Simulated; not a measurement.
# CsH: Seebeck coefficient, conductivity and power factor with holes

CsH, cubic, space group Pm3̄m (No. 221); a = 3.639 Å, at 600 K. The bands were computed in the unnamed code with r²SCAN on 16 × 16 × 16 k-points. The curves assume rigid bands and one relaxation time τ for all carriers. The cell was relaxed with LDA.

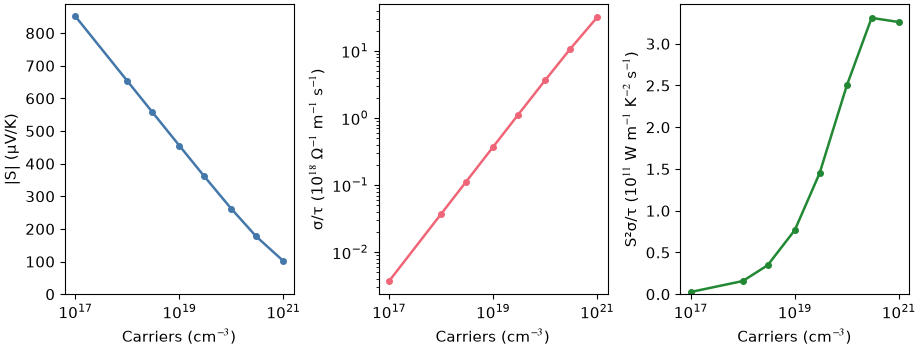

More holes conduct better but lower |S|; S²σ weighs the two. Of the dopings shown, 3 × 10²⁰ cm⁻³ gives the largest S²σ/τ, 3.31 × 10¹¹ W m⁻¹ K⁻² s⁻¹, with |S| = 177 µV/K. To turn this into a power factor one needs τ, which these bands don't give: with τ = 10 fs it would be 33 µW cm⁻¹ K⁻². Whether the crystal can be doped that far is another question. Whether CsH takes this structure at room conditions isn't tested here.

Measured cost of this study's runs, whether or not they are used above (unnamed code, r2SCAN, CsH, 2 atoms, k-mesh 8×8×8, cutoff 500 eV), all on 2 threads of Arm Neoverse V1, shared host:

| run | dense mesh | wall time |
| --- | --- | --- |
| SCF | – | 2.4 s |
| SCF, dense-mesh levels and bands, from a saved state | 16×16×16 | 6.7 s |
| SCF and states at listed k-points, from a saved state | – | 8.4 s |
